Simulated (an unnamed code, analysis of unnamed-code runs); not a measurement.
# Na_i (8-fold void) in NaF (Fm-3m), charge −1

How does the lattice of NaF (Fm-3m) respond to Na_i (8-fold void) at charge −1, and which states lie at the filling edge? The model is a cell of 54 host atoms with 1 Na put in.

Method: plane-wave PAW DFT, PBEsol; relaxation and single points of a defect supercell at fixed charge in a uniform background, in the unnamed code.

### Step 1. Starting point

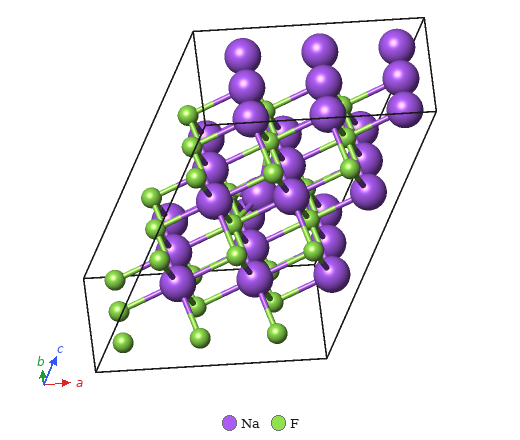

The starting structure, seen from a free direction (sodium purple, fluorine green). Bonds to atoms that aren't drawn are left out.

The cell holds 55 atoms: 28 Na and 27 F. Cell: a = 9.817 Å, b = 9.817 Å, c = 9.817 Å, α = 60.0°, β = 60.0°, γ = 60.0°. It derives from NaF (space group Fm-3m). Nearest the centre at fractional (0.250, 0.250, 0.917): Na55 at 0.00 Å, F2 at 2.00 Å, Na25 at 2.00 Å, F24 at 2.00 Å, F12 at 2.00 Å, Na7 at 2.00 Å, Na19 at 2.00 Å, Na29 at 2.00 Å. The cell carries charge −1.

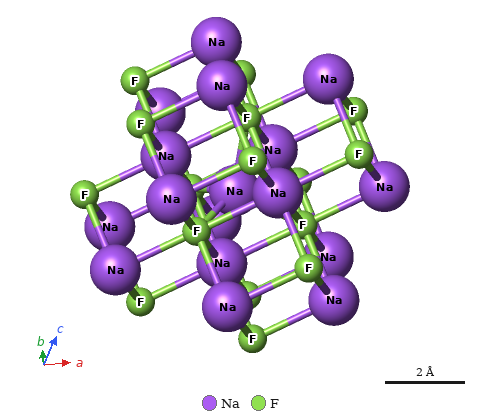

The atoms within 5 Å of the centre.

Screening for the image-charge correction: ε∞ = 1.89, ε0 = 5.29, from a response run on this crystal (DFPT, PBEsol) at that run's own cell.

The cell's shortest repeat is 9.8 Å.

### Step 2. Geometry, PBEsol

Random displacements of about 0.05 Å break the site symmetry at the start, so that the relaxation can reach a distorted minimum if there is one. Forces are taken at the zone centre alone. The cell holds 1 electron more than the neutral one, with a uniform background that keeps it neutral on the whole.

Input file qm1.relax_smeared/input.yaml:

```yaml
crystal:
  lattice:
    - [0.0, 6.94172331, 6.94172331]
    - [6.94172331, 0.0, 6.94172331]
    - [6.94172331, 6.94172331, 0.0]
  atoms:
    - { symbol: Na, position: [0.0, 0.0, 0.0] }
    - { symbol: F, position: [0.16666667, 0.16666667, 0.16666667] }
    - { symbol: Na, position: [0.0, 0.0, 0.33333333] }
    - { symbol: F, position: [0.16666667, 0.16666667, 0.5] }
    - { symbol: Na, position: [0.0, 0.0, 0.66666667] }
    - { symbol: F, position: [0.16666667, 0.16666667, 0.83333333] }
    - { symbol: Na, position: [0.0, 0.33333333, 0.0] }
    - { symbol: F, position: [0.16666667, 0.5, 0.16666667] }
    - { symbol: Na, position: [0.0, 0.33333333, 0.33333333] }
    - { symbol: F, position: [0.16666667, 0.5, 0.5] }
    - { symbol: Na, position: [0.0, 0.33333333, 0.66666667] }
    - { symbol: F, position: [0.16666667, 0.5, 0.83333333] }
    - { symbol: Na, position: [0.0, 0.66666667, 0.0] }
    - { symbol: F, position: [0.16666667, 0.83333333, 0.16666667] }
    - { symbol: Na, position: [0.0, 0.66666667, 0.33333333] }
    - { symbol: F, position: [0.16666667, 0.83333333, 0.5] }
    - { symbol: Na, position: [0.0, 0.66666667, 0.66666667] }
    - { symbol: F, position: [0.16666667, 0.83333333, 0.83333333] }
    - { symbol: Na, position: [0.33333333, 0.0, 0.0] }
    - { symbol: F, position: [0.5, 0.16666667, 0.16666667] }
    - { symbol: Na, position: [0.33333333, 0.0, 0.33333333] }
    - { symbol: F, position: [0.5, 0.16666667, 0.5] }
    - { symbol: Na, position: [0.33333333, 0.0, 0.66666667] }
    - { symbol: F, position: [0.5, 0.16666667, 0.83333333] }
    - { symbol: Na, position: [0.33333333, 0.33333333, 0.0] }
    - { symbol: F, position: [0.5, 0.5, 0.16666667] }
    - { symbol: Na, position: [0.33333333, 0.33333333, 0.33333333] }
    - { symbol: F, position: [0.5, 0.5, 0.5] }
    - { symbol: Na, position: [0.33333333, 0.33333333, 0.66666667] }
    - { symbol: F, position: [0.5, 0.5, 0.83333333] }
    - { symbol: Na, position: [0.33333333, 0.66666667, 0.0] }
    - { symbol: F, position: [0.5, 0.83333333, 0.16666667] }
    - { symbol: Na, position: [0.33333333, 0.66666667, 0.33333333] }
    - { symbol: F, position: [0.5, 0.83333333, 0.5] }
    - { symbol: Na, position: [0.33333333, 0.66666667, 0.66666667] }
    - { symbol: F, position: [0.5, 0.83333333, 0.83333333] }
    - { symbol: Na, position: [0.66666667, 0.0, 0.0] }
    - { symbol: F, position: [0.83333333, 0.16666667, 0.16666667] }
    - { symbol: Na, position: [0.66666667, 0.0, 0.33333333] }
    - { symbol: F, position: [0.83333333, 0.16666667, 0.5] }
    - { symbol: Na, position: [0.66666667, 0.0, 0.66666667] }
    - { symbol: F, position: [0.83333333, 0.16666667, 0.83333333] }
    - { symbol: Na, position: [0.66666667, 0.33333333, 0.0] }
    - { symbol: F, position: [0.83333333, 0.5, 0.16666667] }
    - { symbol: Na, position: [0.66666667, 0.33333333, 0.33333333] }
    - { symbol: F, position: [0.83333333, 0.5, 0.5] }
    - { symbol: Na, position: [0.66666667, 0.33333333, 0.66666667] }
    - { symbol: F, position: [0.83333333, 0.5, 0.83333333] }
    - { symbol: Na, position: [0.66666667, 0.66666667, 0.0] }
    - { symbol: F, position: [0.83333333, 0.83333333, 0.16666667] }
    - { symbol: Na, position: [0.66666667, 0.66666667, 0.33333333] }
    - { symbol: F, position: [0.83333333, 0.83333333, 0.5] }
    - { symbol: Na, position: [0.66666667, 0.66666667, 0.66666667] }
    - { symbol: F, position: [0.83333333, 0.83333333, 0.83333333] }
    - { symbol: Na, position: [0.25, 0.25, 0.916667] }
  host:
    repeats: [3, 3, 3]
    atoms:
      - { symbol: Na, position: [0.0, 0.0, 0.0] }
      - { symbol: F, position: [0.5, 0.5, 0.5] }
total_charge: -1
basis:
  ecutwfc: 420
  xc_grid: 2
hamiltonian:
  xc: pbesol
  pseudopotentials: { kind: paw, paw: { folder: soft_1 }, xc_functional: pbe }
kpoints:
  mp_grid: { grid: [1, 1, 1] }
scf:
  occupations: { method: fermi_dirac, width: 0.01 }
  max_iter: 100
output:
  forces: true
  charged_corrections:
    epsilon: 1.89
    static_epsilon: 5.29
    defect_position: [0.25, 0.25, 0.916667]
relax:
  f_tol: 0.01
  max_steps: 80
  random_displacement: { amplitude: 0.05, seed: 7741 }
checkpoint:
  write: "../qm1.relax_smeared.run"
  compress: false
  write_wavefunctions: true
  write_every: 100000
```

On the command line:

```console
$ dft run input.yaml --threads 4 --pin off --max-ram 11304MiB --backend cpu --events-out ev --progress --plain --runs-dir out
```

Numbers of over 12 decimals in the logs are rounded to 6 here.

What it wrote:

```text
[... repeated set-up lines and file paths are left out, and long positions are rounded to six places ...]
Engine: dft, aarch64-unknown-linux-gnu
Pseudopotentials: kind: paw
Pseudopotential: Na, paw, valence charge 9, recommended cutoff 420 eV (normal), soft_1/Na.paw
Pseudopotential: F, paw, valence charge 7, recommended cutoff 420 eV (normal), soft_1/F.paw
Functional definition: PBEsol
  exchange = pbesol_x
  correlation = pbesol_c
Crystal: 55 atoms, lattice volume = 669.009 Å³
Basis set: ecut = 420 eV, 13107 PW (Γ), exchange–correlation on 144×144×144 points (8 copies of the dense FFT grid, shifted against one another)
Bands: 276, of which v1, the nominal top of the filled ones, is band 221 counted from 1 (220 counted from 0)
Symmetry: 1 space group operations
k-points: 1
Non-local potential: Na, projectors of the file, l = 0: 3, l = 1: 2, l = 2: 1
Non-local potential: F, projectors of the file, l = 0: 2, l = 1: 2, l = 2: 1
PAW form: soft (Blöchl's): semilocal exchange-correlation on the pseudo side does not see the compensation charge
PAW frozen core: Na, regenerated for the run's functional, and the local potential with it (the file was generated under x = pbe(κ = 0.804, μ = 0.219515), c = pbe(β = 0.066725))
PAW frozen core: F, regenerated for the run's functional, and the local potential with it (the file was generated under x = pbe(κ = 0.804, μ = 0.219515), c = pbe(β = 0.066725))
PAW one-centre angular grid: Na, 110 points (default); XC on 64 Gauss nodes
PAW one-centre angular grid: F, 110 points (default); XC on 64 Gauss nodes
Initial density: superposition of atomic densities (chi_scale 0.1, normalization cell, long waves kept (reshape's long-wave potential 0.36 eV rms))
Initial wavefunctions: pseudopotential atomic-orbital guess
Functional: x = pbesol(κ = 0.804, μ = 0.123457), c = pbesol(β = 0.046)
SCF iter   1: F=—  HF=-63073.815835 eV  |F-HF|=—  |Δ(HF+E_count)|=         —  Δρ=2.22e-1  dr2=2.43e2  ethr=3.10e-3  ⟨swp⟩=5.0  Hψ=960  notcnv=0  defer=39
preconditioner: auto → Resta (q_TF=auto, 2.546 Å⁻¹)  ε∞=4.3  [insulator: Δε(μ)=2.664 eV  Ē_g=10.132 eV  σ=0.010 eV  W_gap=1.00  n_scr=168 (ndim 8)  ℏωp=18.4 eV  f_vac=0.000  D(μ)=0.00/eV (n_scr^D=0)  ε∞_Penn≈4.3]
SCF iter   2: F=—  HF=-63006.508884 eV  |F-HF|=—  |Δ(HF+E_count)|=    6.73e1  Δρ=6.67e-2  dr2=3.40e1  ethr=3.10e-3  ⟨swp⟩=3.0  Hψ=555  notcnv=0  defer=47
SCF iter   3: F=—  HF=-62995.362941 eV  |F-HF|=—  |Δ(HF+E_count)|=    1.11e1  Δρ=1.91e-2  dr2=3.37e0  ethr=3.10e-3  ⟨swp⟩=3.0  Hψ=519  notcnv=0  defer=47
SCF iter   4: F=—  HF=-62993.966591 eV  |F-HF|=—  |Δ(HF+E_count)|=    1.40e0  Δρ=3.63e-3  dr2=7.94e-2  ethr=7.62e-4  ⟨swp⟩=2.0  Hψ=400  notcnv=0  defer=47
SCF iter   5: F=—  HF=-62993.983499 eV  |F-HF|=—  |Δ(HF+E_count)|=   1.69e-2  Δρ=1.59e-3  dr2=1.16e-2  ethr=1.80e-5  ⟨swp⟩=3.0  Hψ=464  notcnv=0  defer=47
SCF iter   6: F=—  HF=-62993.984634 eV  |F-HF|=—  |Δ(HF+E_count)|=   1.14e-3  Δρ=2.57e-4  dr2=1.03e-3  ethr=2.61e-6  ⟨swp⟩=3.0  Hψ=431  notcnv=0  defer=47
SCF iter   7: F=—  HF=-62993.985243 eV  |F-HF|=—  |Δ(HF+E_count)|=   6.08e-4  Δρ=8.62e-5  dr2=7.39e-5  ethr=2.34e-7  ⟨swp⟩=3.0  Hψ=433  notcnv=0  defer=47
SCF iter   8: F=—  HF=-62993.985234 eV  |F-HF|=—  |Δ(HF+E_count)|=   9.22e-6  Δρ=3.55e-5  dr2=5.25e-6  ethr=1.67e-8  ⟨swp⟩=2.0  Hψ=466  notcnv=0  defer=47
SCF iter   9: F=-62993.985233 eV  HF=-62993.985233 eV  |F-HF|=7.69e-8  |Δ(HF+E_count)|=   4.65e-7  Δρ=9.36e-6  dr2=6.72e-7  ethr=5.66e-10  ⟨swp⟩=4.0  Hψ=942  notcnv=0
SCF 1 converged in 9 iterations: F = -62993.985233 eV  dr2 = 6.72e-7
  greatest PAW one-centre occupation: 1.001 electrons in one spin orbital (limit 2), on the Na atom at site 54 (counted from 0), in its partial waves of l = 1
relax step   1: F+E_penalty+E_count = -62993.98523327 eV  Δ(F+E_penalty+E_count) = +0.000e0 eV  max|allowed force component| = 2.224e0 eV/Å  Δτ_max = 0.0000 Å  (9 SCF iters, dr2 threshold 2.50e-6 eV, accepted)
[... the SCF cycles and remarks between the steps are left out from here to the last step ...]
relax step   2: F+E_penalty+E_count = -62995.09225356 eV  Δ(F+E_penalty+E_count) = -1.107e0 eV  max|allowed force component| = 1.536e0 eV/Å  Δτ_max = 0.1034 Å  (5 SCF iters, dr2 threshold 1.00e-4 eV, accepted)
relax step   3: F+E_penalty+E_count = -62996.24776292 eV  Δ(F+E_penalty+E_count) = -1.156e0 eV  max|allowed force component| = 4.954e-1 eV/Å  Δτ_max = 0.2000 Å  (6 SCF iters, dr2 threshold 1.00e-4 eV, accepted)
relax step   4: F+E_penalty+E_count = -62996.43730697 eV  Δ(F+E_penalty+E_count) = -1.895e-1 eV  max|allowed force component| = 6.958e-3 eV/Å  Δτ_max = 0.1473 Å  (6 SCF iters, dr2 threshold 2.55e-5 eV, accepted)
iter 1 solved again at ethr=8.71e-10 eV; its pass at ethr=3.10e-3 eV (dr2=3.85e-6 eV) is discarded
SCF iter   1: F=—  HF=-62996.437129 eV  |F-HF|=—  |Δ(HF+E_count)|=         —  Δρ=2.38e-5  dr2=3.87e-6  ethr=8.71e-10  ⟨swp⟩=1.0  Hψ=753  notcnv=0  defer=47
SCF iter   2: F=—  HF=-62996.437307 eV  |F-HF|=—  |Δ(HF+E_count)|=   1.78e-4  Δρ=1.26e-5  dr2=1.35e-6  ethr=8.71e-10  ⟨swp⟩=2.0  Hψ=450  notcnv=0  defer=47
SCF iter   3: F=—  HF=-62996.437308 eV  |F-HF|=—  |Δ(HF+E_count)|=   4.21e-7  Δρ=8.97e-6  dr2=4.59e-7  ethr=3.06e-10  ⟨swp⟩=2.0  Hψ=416  notcnv=0  defer=47
SCF iter   4: F=-62996.437308 eV  HF=-62996.437308 eV  |F-HF|=3.81e-9  |Δ(HF+E_count)|=   4.24e-8  Δρ=1.83e-6  dr2=1.34e-8  ethr=2.26e-11  ⟨swp⟩=2.0  Hψ=923  notcnv=0
SCF 5 converged in 4 iterations: F = -62996.437308 eV  dr2 = 1.34e-8
relax step   5: F+E_penalty+E_count = -62996.43730771 eV  Δ(F+E_penalty+E_count) = -7.414e-7 eV  max|allowed force component| = 7.317e-3 eV/Å  Δτ_max = 0.0000 Å  (4 SCF iters, accepted)
NSCF: frozen V_eff on 1 k-points
the band table was solved once a step of the walk had ended and its energy, with any forces and stress, was formed, with the checks that follow a solve (995 applications of the Hamiltonian). They found nothing against the state; [...]
SCF converged after 4 iterations
Free energy (F): -62996.437308 eV
Harris-Foulkes:  -62996.437308 eV  (|F-HF|=3.81e-9)
Internal energy: -62996.437308 eV  (E = F + TS)
E sigma→0 (E₀):  -62996.437308 eV
Fermi energy:    8.345553 eV
--- Per-component energies (eV) ---
  E_band       = -6446.323731
  E_kinetic    = 8566.917750
  E_local      = -50975.752974  (includes V_loc(G=0)·N_el)
  E_nonlocal   = 10174.499805
  E_hartree    = 17248.418311
  E_xc         = -3110.983059
  E_vxc        = -4019.144080  (∫ρ·V_xc dr)
  E_paw        = -13283.790674  (= ΣΔE_a)
  E_vpaw       = -4689.705023  (= ΣTr[D̂ρ^β])
  E_aug_tail   = 0.020336  (compensation charges beyond the density's cutoff)
  E_ewald      = -31618.444181
  E_core_change = 2.677379  (= ΣΔE_core)
  E_smearing   = -0.000000  (= −TS)
  E_closure    = -0.000000  (closes the sum)
  E_deformation_potential = -13.224791  (in the stress; not in F)
  Σ components = -62996.437308   (vs F -62996.437308, Δ=0.00e0)
--- Forces (eV/Å), atoms counted from 1 ---
  atom   1  Na    -0.00000652     0.00004175     0.00084885
  atom   2  F      0.00188172     0.00559324    -0.00079723
  [... 3 atoms left out ...]
  atom   6  F     -0.00044267    -0.00403496    -0.00265778
  atom   7  Na    -0.00524239     0.00156646     0.00544299
  [... 1 atom left out ...]
  atom   9  Na     0.00032681    -0.00053634    -0.00102019
  [... 2 atoms left out ...]
  atom  12  F      0.00510407    -0.00151361     0.00090891
  [... 6 atoms left out ...]
  atom  19  Na     0.00662439    -0.00480760     0.00526298
  [... 4 atoms left out ...]
  atom  24  F     -0.00050469     0.00520045     0.00394443
  atom  25  Na    -0.00731720    -0.00685692    -0.00692127
  [... 3 atoms left out ...]
  atom  29  Na     0.00157920     0.00254668    -0.00297442
  [... 25 atoms left out ...]
  atom  55  Na    -0.00124710     0.00525291    -0.00080271
  max |Σ_I F_I| component: 1.14e-5 eV/Å
--- Charged-cell corrections in eV (Makov–Payne, q = -1.000 e, ε = 5.290) ---
  F (periodic)     = -62996.437308  (uncorrected; the corrections below are reported, never added to it)
  E_corr1          = +0.449464  (monopole, q²α_M/2εL)
  F Makov-Payne    = -62995.987844  (F + E_corr1; no measured alignment; for a localised charge, not one spread in a band: unchecked)
  no potential alignment in this run, which stands beside a crystal: run the host's input off dft write-host-input, and read the two finished runs by dft place-levels (neither reads a slab, a wire or a sheet, whose cell leaves a vacuum)
--- Band table (eV) ---
  k-point 0: bands = ["-46.8401", "-46.3256", "-46.3238", "-46.3205", [... 268 left out ...] "15.3402", "15.3412", "15.3437", "15.6903"]
--- Relaxed structure (5 steps of the walk, 5 accepted, 0 SCFs on fresh bases) ---
  F+E_penalty+E_count = -62996.43730771 eV   max|allowed force component| = 7.317e-3 eV/Å
  atoms:
    - { symbol: Na, position: [-0.001890, -0.001706, -4.782576093829809e-6] }
    - { symbol: F, position: [0.163687, 0.164852, 0.173722] }
    [... 3 atoms left out ...]
    - { symbol: F, position: [0.164704, 0.164088, 0.829729] }
    - { symbol: Na, position: [-0.050466, 0.350505, 0.016497] }
    [... 1 atom left out ...]
    - { symbol: Na, position: [-0.001910, 0.334947, 0.335812] }
    [... 2 atoms left out ...]
    - { symbol: F, position: [0.164554, 0.508902, 0.829321] }
    [... 6 atoms left out ...]
    - { symbol: Na, position: [0.350479, -0.049886, 0.015438] }
    [... 4 atoms left out ...]
    - { symbol: F, position: [0.508147, 0.164623, 0.829354] }
    - { symbol: Na, position: [0.350569, 0.351033, 0.015809] }
    [... 3 atoms left out ...]
    - { symbol: Na, position: [0.350654, 0.350688, 0.615228] }
    [... 25 atoms left out ...]
    - { symbol: Na, position: [0.250014, 0.250924, 0.915681] }
```

Elapsed: 19 s, on 4 threads of Arm Neoverse V1, shared host; peak memory 0.93 GiB.

Relaxation path:

```
step  energy less that of the first step (eV)  largest force component (eV/Å)
   1                                   0.0000                          2.2241
   2                                  -1.1070                          1.5361
   3                                  -2.2625                          0.4954
   4                                  -2.4521                          0.0070
   5                                  -2.4521                          0.0073
```

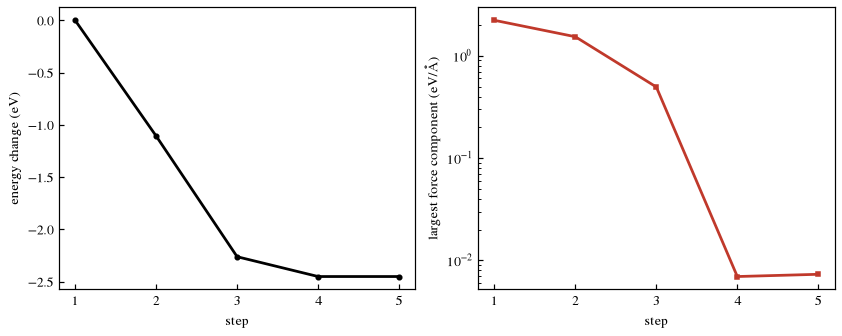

Energy and largest force along the relaxation.

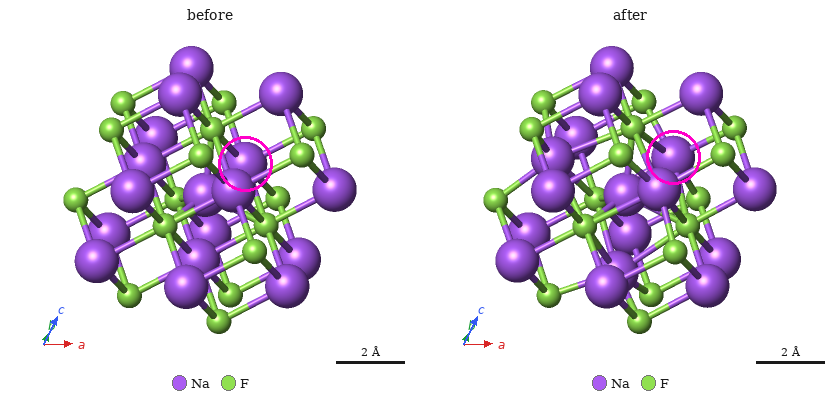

Before and after: the atoms that start within 5 Å of the centre. Na25, which moves most, is ringed if it is among them.

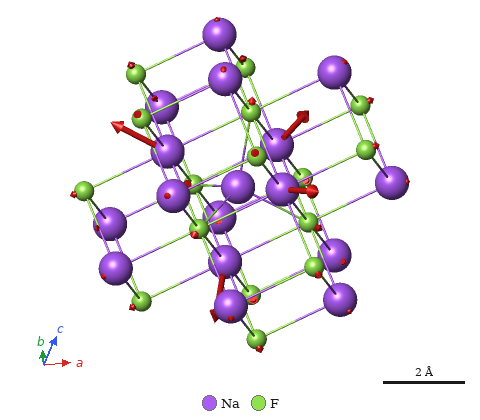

Displacements in the relaxation from the typed sites near the centre, exaggerated, the mean shift taken out; the longest in the cell stands for 0.41 Å.

The atoms that moved most (Å, from the sites as typed, ahead of the random displacement, the mean shift of all atoms taken out):

```
atom      dx      dy      dz  length
Na25   0.236   0.234   0.236   0.408
 Na7   0.237  -0.231  -0.237   0.407
Na19  -0.236   0.231  -0.234   0.405
Na29  -0.233  -0.232   0.234   0.404
 F12   0.037  -0.038   0.041   0.067
  F2   0.040   0.033  -0.040   0.065
  F6  -0.040  -0.034  -0.038   0.064
 F24  -0.039   0.034   0.036   0.063
```

The largest force component ends at 0.0073 eV/Å, within the tolerance of 0.01 eV/Å. The energy fell by 2.45 eV, counted from the randomly displaced start.

Neighbours of Na55 at the end:

```
atom  distance (Å)
 F12         2.068
  F2         2.068
  F6         2.069
 F24         2.069
Na29         2.408
 Na7         2.409
Na25         2.411
Na19         2.411
```

(Part 1 of 2 ends here.)

[Logs are printed without paths, hosts, clocks, repeated set-up lines and the standing remarks that a program may print on its own settings, such as how far it seeks lower states.]

[Hosts, paths, dates, database ids (printed as entryN), source tags and the programs' standing remarks are cut or masked in the printed files.]

[A defect's name tells the site on which it was built; relaxed atoms can leave that site.]

[For some hosts the program warned that the k-mesh of the response run may be too coarse for force constants and the static dielectric constant; such warnings are not shown here.]
